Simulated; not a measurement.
# Li₂O: the best doping with electrons

Li₂O, cubic, space group Fm3̄m (No. 225), with a = 4.610 Å, at 300 K. Bands from Quantum ESPRESSO (LDA, 18 × 18 × 18 k-points) were interpolated to a fine mesh. Transport follows from them with one relaxation time τ for all states and with bands that stay as they are when carriers are added.

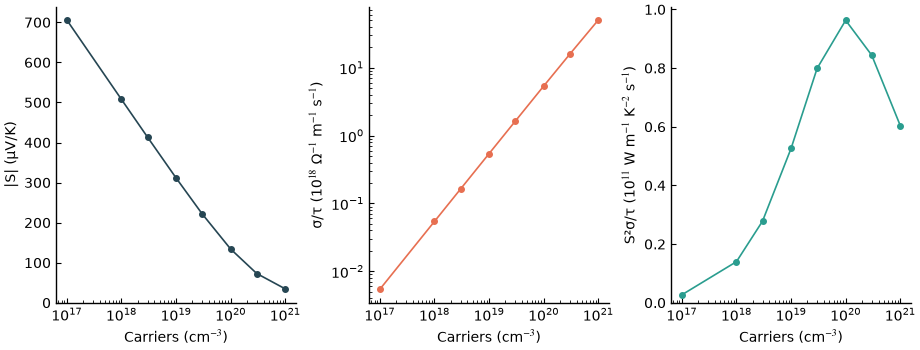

More electrons conduct better but lower |S|; S²σ weighs the two. Of the dopings shown, 10²⁰ cm⁻³ gives the largest S²σ/τ, 9.63 × 10¹⁰ W m⁻¹ K⁻² s⁻¹, with |S| = 134 µV/K. To turn this into a power factor one needs τ, which these bands don't give: with τ = 10 fs it would be 9.6 µW cm⁻¹ K⁻². A crystal with so wide a gap can hardly be doped like this; the curves show what its bands alone would give.

Values given without a source come from calculations.

Measured cost of this study's runs, whether or not they are used above (Quantum ESPRESSO's pw.x, LDA, Li2O, 3 atoms, cutoff 84 Ry), all on 4 MPI ranks of Intel Xeon 6975P-C (Granite Rapids), shared host:

| run | k-mesh | dense mesh | wall time |
| --- | --- | --- | --- |
| SCF | 8×8×8 | – | 2.3 s |
| states at fixed density | 18×18×18 | 18×18×18 | 6 s |
| bands at fixed density | – | – | 4.9 s |

Each time is that of one step. Some steps read the files of earlier runs, which need not all be listed here.

[This study's Quantum ESPRESSO runs used version 7.5.]
